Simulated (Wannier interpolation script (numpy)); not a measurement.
# How BaAlGe turns charge current into spin current

BaAlGe in the hexagonal space group P6̄m2; a = 4.353 Å and c = 5.228 Å. The sum runs over 84 × 84 × 63 k-points of a Wannier model, built from a PBE run with spin–orbit coupling in Quantum ESPRESSO on 4 × 4 × 3 points, with Fermi occupations at 100 K. The component σ^z_xy gives the flow along x of spin along z when the field points along y; the unit is (ħ/e) S/cm, and numbers given in ħ/2e are twice as large. Here x lies along a and z along c.

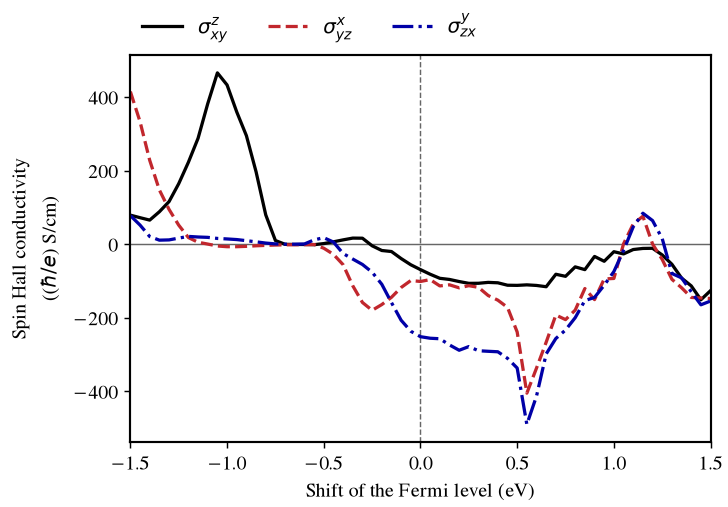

The component σ^z_xy of the neutral crystal, at zero shift, is −69 (ħ/e) S/cm. It is sensitive to the filling: within 0.1 eV to either side it ranges from −93 to −39 (ħ/e) S/cm. σ^z_xy lies farthest from zero at −1.05 eV, with 466 (ħ/e) S/cm. Other potentials or Wannier functions can move such values by a tenth or more. Small kinks in the curve can come from the finite mesh. The other components shown are σ^x_yz = −102 and σ^y_zx = −252 (ħ/e) S/cm at the Fermi level, so the response depends on how spin and current lie to the crystal axes. Moving along the axis means filling or emptying the same bands, so it only hints at what an alloy would do. This is the intrinsic part alone; skew scattering and side jump are left out. The run says nothing on whether this crystal structure is the stable one.

Values given without a source come from calculations.

Measured cost of this study's runs, whether or not they are used above (PBE, spin-orbit, BaAlGe, 3 atoms, cutoff 898 eV), on shared hosts:

| program | run | k-mesh | hardware | wall time |
| --- | --- | --- | --- | --- |
| Quantum ESPRESSO's pw.x | SCF | 6×6×4 | 4 MPI ranks of Arm Neoverse V1 | 85 s |
| Quantum ESPRESSO's pw.x | states at fixed density | 4×4×3 | 4 MPI ranks of Arm Neoverse V1 | 4.9 min |
| Wannier interpolation script | sums over meshes up to 84×84×63 | 4×4×3 | 4 threads of Arm Neoverse V1 | 46 s |

Each time is that of one step. Some steps read the files of earlier runs, which need not all be listed here.
